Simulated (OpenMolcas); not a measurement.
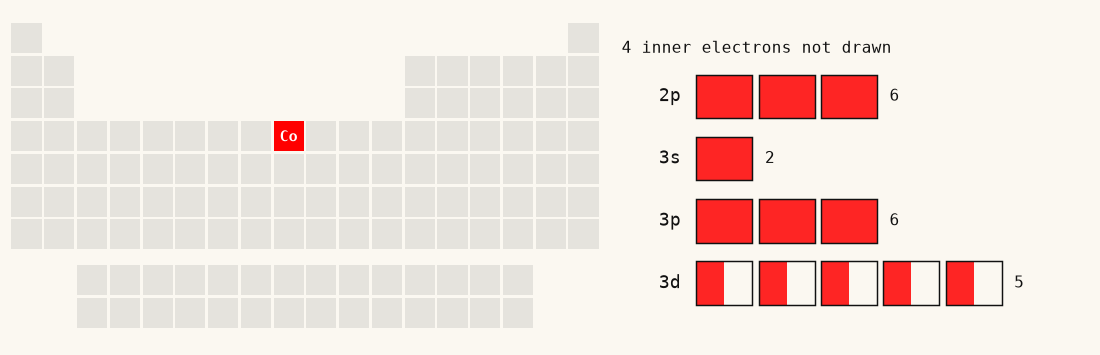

Fig. 1: Left, the place of cobalt in the periodic table; right, the outer shells of the leading configuration of the lowest level: a box for each of the 2l + 1 orbitals, shaded by the share of the shell that is filled, with the electron count at the right.

# Co⁴⁺: multiconfigurational calculation

- system: Co⁴⁺, among 5 point charges of −1 e at 2.21 Å, square pyramid (C4v), axial distortion 1.08, whose field is part of the energies.
- method: state-averaged SS-CASPT2, IPEA shift 0.25, imaginary shift 0.1 hartree, closed shells 3s 3p correlated, active space 5 electrons in the shell 3d, basis ANO-RCC-VTZP, DKH2 scalar Hamiltonian, spin-orbit coupling by RASSI with atomic mean-field integrals (OpenMolcas)

### Input file
```
&GATEWAY
Coord
1

Co 0.0 0.0 0.0
Basis=ANO-RCC-VTZP
Group=NoSym
NoMove
AngMom=0.0 0.0 0.0
AMFI
XField
5 Angstrom 0
2.210000 0.000000 0.000000 -1.000000
0.000000 2.210000 0.000000 -1.000000
-2.210000 0.000000 0.000000 -1.000000
0.000000 -2.210000 0.000000 -1.000000
0.000000 0.000000 2.386800 -1.000000
&SEWARD
&RASSCF
FileOrb=start.orb
Symmetry=1
Spin=6
nActEl=5 0 0
Inactive=9
Ras2=5
CIRoot=1 1 1
SDav=1
CIMx=300
Iter=120 100
PrWF=0.3
OrbListing=Nothing
MaxOrb=0
>>> COPY $Project.JobIph JOB001
&RASSCF
FileOrb=start.orb
Symmetry=1
Spin=4
nActEl=5 0 0
Inactive=9
Ras2=5
CIRoot=24 24 1
SDav=24
CIMx=300
Iter=120 100
PrWF=0.3
OrbListing=Nothing
MaxOrb=0
>>> COPY $Project.JobIph JOB002
&RASSCF
FileOrb=start.orb
Symmetry=1
Spin=2
nActEl=5 0 0
Inactive=9
Ras2=5
CIRoot=75 75 1
SDav=75
CIMx=300
Iter=120 100
PrWF=0.3
OrbListing=Nothing
MaxOrb=0
>>> COPY $Project.JobIph JOB003
&RASSI
NrOfJobIphs=3 1 24 75
1
1 2 3 4 5 6 7 8 9 10 11 12 13 14 15 16 17 18 19 20 21 22 23 24
1 2 3 4 5 6 7 8 9 10 11 12 13 14 15 16 17 18 19 20 21 22 23 24 25 26 27
28 29 30 31 32 33 34 35 36 37 38 39 40 41 42 43 44 45 46 47 48 49 50 51
52 53 54 55 56 57 58 59 60 61 62 63 64 65 66 67 68 69 70 71 72 73 74 75
IphNames
JOB001
JOB002
JOB003
EJob
SpinOrbit
DIPRint=1.0
SOCoupling=1000.0
Subsets=2
Property=9
'ANGMOM' 1 'ANGMOM' 2 'ANGMOM' 3 'MLTPL  1' 1 'MLTPL  1' 2 'MLTPL  1' 3
'AMFI' 1 'AMFI' 2 'AMFI' 3
SOProperty=3
'ANGMOM' 1 'ANGMOM' 2 'ANGMOM' 3
>>> COPY JOB001 $Project.JobIph
&CASPT2
Multistate=1 1
Frozen=5
IPEA=0.25
Imaginary=0.1
MaxIter=60
WThr=0.0 0.3 0.05
PrWF=0.5
NoMix
>>> COPY JOB002 $Project.JobIph
&CASPT2
Multistate=24 1 2 3 4 5 6 7 8 9 10 11 12 13 14 15 16 17 18 19 20 21 22
23 24
NoMult
Frozen=5
IPEA=0.25
Imaginary=0.1
MaxIter=60
WThr=0.0 0.3 0.05
PrWF=0.5
NoMix
>>> COPY JOB003 $Project.JobIph
&CASPT2
Multistate=75 1 2 3 4 5 6 7 8 9 10 11 12 13 14 15 16 17 18 19 20 21 22
23 24 25 26 27 28 29 30 31 32 33 34 35 36 37 38 39 40 41 42 43 44 45 46
47 48 49 50 51 52 53 54 55 56 57 58 59 60 61 62 63 64 65 66 67 68 69 70
71 72 73 74 75
NoMult
Frozen=5
IPEA=0.25
Imaginary=0.1
MaxIter=60
WThr=0.0 0.3 0.05
PrWF=0.5
NoMix
```

The file start.orb holds starting orbitals from an earlier step. A driver script formed the levels outside the program, from RASSI's spin-orbit matrix and the CASPT2 energies (for multi-state variants, the effective Hamiltonian), averaged over the components of each term or state. The log and the time are those of the CASPT2 step.

Hardware: 1 thread of Arm Neoverse V2, 24 GiB of memory available, shared host.

Launched with:
```bash
OMP_NUM_THREADS=1 MOLCAS_MEM=1689 MOLCAS_PROJECT=a pymolcas a.inp > a.log  # once for each step of the input, in one work folder
```

### Output (extracts)
```
--- CASPT2 ---
Orbital specifications:
      -----------------------

      Symmetry species                           1
                                                 a
      Frozen orbitals                            5
      Inactive orbitals                          4
      Active orbitals                            5
      Secondary orbitals                        45
      Deleted orbitals                           0
      Number of basis functions                 59
Type of calculation                        SS-CASPT2
      Fock operator                              state-specific
      IPEA shift                                 0.25
      Real shift                                 0.00
      Imaginary shift                            0.10
      The input orbitals will be transformed to quasi-canonical
Reference energy:       -1392.7605505449
      E2 (Non-variational):      -0.3338182593
      Shift correction:          -0.0000462646
      E2 (Variational):          -0.3338645239
      Total energy:           -1393.0944150689
      Residual norm:              0.0000001787
      Reference weight:           0.96620
      Contributions to the CASPT2 correlation energy
      Active & Virtual Only:         -0.0591788416
      One Inactive Excited:          -0.1767028292
      Two Inactive Excited:          -0.0979365884
::    CASPT2 Root  1     Total energy:  -1393.09441507
--- CASPT2 ---
Orbital specifications:
      -----------------------

      Symmetry species                           1
                                                 a
      Frozen orbitals                            5
      Inactive orbitals                          4
      Active orbitals                            5
      Secondary orbitals                        45
      Deleted orbitals                           0
      Number of basis functions                 59
Type of calculation                        SS-CASPT2
      Fock operator                              state-specific
      IPEA shift                                 0.25
      Real shift                                 0.00
      Imaginary shift                            0.10
      The input orbitals will be transformed to quasi-canonical
Reference energy:       -1392.5673694436
      E2 (Non-variational):      -0.3496341408
      Shift correction:          -0.0000525139
      E2 (Variational):          -0.3496866547
      Total energy:           -1392.9170560983
      Residual norm:              0.0000004401
      Reference weight:           0.96368
      Contributions to the CASPT2 correlation energy
      Active & Virtual Only:         -0.0666753265
      One Inactive Excited:          -0.1861756200
      Two Inactive Excited:          -0.0967831943
Reference energy:       -1392.5673694436
      E2 (Non-variational):      -0.3496341402
      Shift correction:          -0.0000525139
      E2 (Variational):          -0.3496866541
      Total energy:           -1392.9170560978
      Residual norm:              0.0000004401
      Reference weight:           0.96368
      Contributions to the CASPT2 correlation energy
      Active & Virtual Only:         -0.0666753257
      One Inactive Excited:          -0.1861756201
      Two Inactive Excited:          -0.0967831944
::    CASPT2 Root  1     Total energy:  -1392.91705610
::    CASPT2 Root  2     Total energy:  -1392.91705610
::    CASPT2 Root  3     Total energy:  -1392.91694043
::    CASPT2 Root  4     Total energy:  -1392.91696028
::    CASPT2 Root  5     Total energy:  -1392.91746403
::    CASPT2 Root  6     Total energy:  -1392.91746403
::    CASPT2 Root  7     Total energy:  -1392.91653706
::    CASPT2 Root  8     Total energy:  -1392.91643633
::    CASPT2 Root  9     Total energy:  -1392.91599694
::    CASPT2 Root 10     Total energy:  -1392.89745057
::    CASPT2 Root 11     Total energy:  -1392.89745057
::    CASPT2 Root 12     Total energy:  -1392.89547596
::    CASPT2 Root 13     Total energy:  -1392.88222736
::    CASPT2 Root 14     Total energy:  -1392.88218408
::    CASPT2 Root 15     Total energy:  -1392.87989628
::    CASPT2 Root 16     Total energy:  -1392.87987547
::    CASPT2 Root 17     Total energy:  -1392.87987547
::    CASPT2 Root 18     Total energy:  -1392.80304384
::    CASPT2 Root 19     Total energy:  -1392.80257848
::    CASPT2 Root 20     Total energy:  -1392.80257848
::    CASPT2 Root 21     Total energy:  -1392.80264837
::    CASPT2 Root 22     Total energy:  -1392.80148950
::    CASPT2 Root 23     Total energy:  -1392.80148950
::    CASPT2 Root 24     Total energy:  -1392.80127254
--- CASPT2 ---
Orbital specifications:
      -----------------------

      Symmetry species                           1
                                                 a
      Frozen orbitals                            5
      Inactive orbitals                          4
      Active orbitals                            5
      Secondary orbitals                        45
      Deleted orbitals                           0
      Number of basis functions                 59
Type of calculation                        SS-CASPT2
      Fock operator                              state-specific
      IPEA shift                                 0.25
      Real shift                                 0.00
      Imaginary shift                            0.10
      The input orbitals will be transformed to quasi-canonical
Reference energy:       -1392.4851853369
      E2 (Non-variational):      -0.3494886693
      Shift correction:          -0.0000507811
      E2 (Variational):          -0.3495394504
      Total energy:           -1392.8347247873
      Residual norm:              0.0000002190
      Reference weight:           0.96417
      Contributions to the CASPT2 correlation energy
      Active & Virtual Only:         -0.0648715239
      One Inactive Excited:          -0.1954635581
      Two Inactive Excited:          -0.0891535873
Reference energy:       -1392.4851229257
      E2 (Non-variational):      -0.3499584876
      Shift correction:          -0.0000510777
      E2 (Variational):          -0.3500095653
      Total energy:           -1392.8351324911
      Residual norm:              0.0000002201
      Reference weight:           0.96405
      Contributions to the CASPT2 correlation energy
      Active & Virtual Only:         -0.0650253586
      One Inactive Excited:          -0.1956637381
      Two Inactive Excited:          -0.0892693910
::    CASPT2 Root  1     Total energy:  -1392.83472479
::    CASPT2 Root  2     Total energy:  -1392.83513249
::    CASPT2 Root  3     Total energy:  -1392.83513249
::    CASPT2 Root  4     Total energy:  -1392.83471686
::    CASPT2 Root  5     Total energy:  -1392.83457322
::    CASPT2 Root  6     Total energy:  -1392.83512978
::    CASPT2 Root  7     Total energy:  -1392.83512978
::    CASPT2 Root  8     Total energy:  -1392.83492193
::    CASPT2 Root  9     Total energy:  -1392.83615191
::    CASPT2 Root 10     Total energy:  -1392.83547445
::    CASPT2 Root 11     Total energy:  -1392.83471256
::    CASPT2 Root 12     Total energy:  -1392.83490907
::    CASPT2 Root 13     Total energy:  -1392.83490907
::    CASPT2 Root 14     Total energy:  -1392.81510092
::    CASPT2 Root 15     Total energy:  -1392.81523950
::    CASPT2 Root 16     Total energy:  -1392.81523950
::    CASPT2 Root 17     Total energy:  -1392.81475459
::    CASPT2 Root 18     Total energy:  -1392.81611568
::    CASPT2 Root 19     Total energy:  -1392.80714840
::    CASPT2 Root 20     Total energy:  -1392.80733729
::    CASPT2 Root 21     Total energy:  -1392.80733729
::    CASPT2 Root 22     Total energy:  -1392.80753262
::    CASPT2 Root 23     Total energy:  -1392.80753262
::    CASPT2 Root 24     Total energy:  -1392.80671995
::    CASPT2 Root 25     Total energy:  -1392.80372629
::    CASPT2 Root 26     Total energy:  -1392.78456688
::    CASPT2 Root 27     Total energy:  -1392.78456688
::    CASPT2 Root 28     Total energy:  -1392.78386801
::    CASPT2 Root 29     Total energy:  -1392.78380903
::    CASPT2 Root 30     Total energy:  -1392.78356912
```

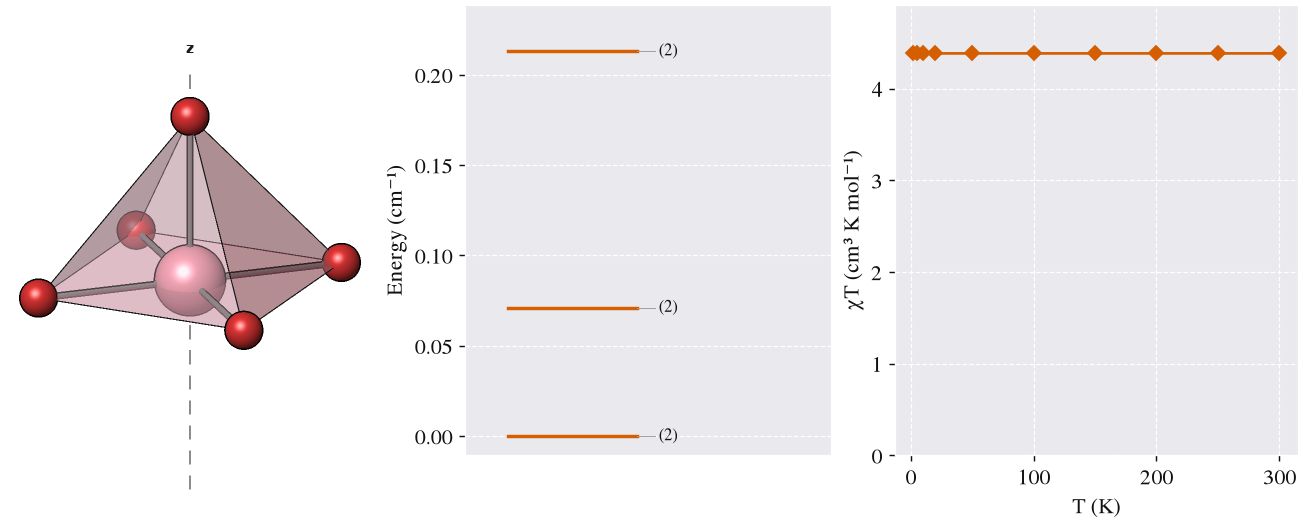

Fig. 2: Co⁴⁺ (3d⁵) among 5 point charges of −1 e at 2.21 Å, arranged as: square pyramid (C4v), axial distortion 1.08, with its levels and susceptibility. Labels give the representation in O, Td, D4 or D3 as the site allows (double group for half-integer spin) where it could be assigned and, in brackets, the degeneracy; spin-free states, where drawn, share the zero of the spin-orbit levels. Powder susceptibility by Van Vleck's formula. The ground level is a Kramers doublet, 100 % from states of spin multiplicity 6. Its principal g values are 2.00, 6.01 and 6.01, easy-plane. The next level lies at 0.071 cm⁻¹. χT is 4.38 cm³ K mol⁻¹ at 2 K and 4.38 at 300 K, an effective moment of 5.92 μB.

### Summary

| quantity | value |
| --- | --- |
| outcome | converged |
| energy of the lowest spin-free term | −1393.09442 hartree |
| energy of the lowest spin-orbit level | −1393.09468 hartree |
| CASPT2 correlation energy | −0.3339 hartree |
| largest spread among components of a term | 0.0 cm⁻¹ |
| lowest reference weight | 0.955 |
| wall time | 20 s |

### Notes

To bear in mind: point charges lack covalency, field too small at true ligand charges; small active space favours high spin, ground spin may be wrong.
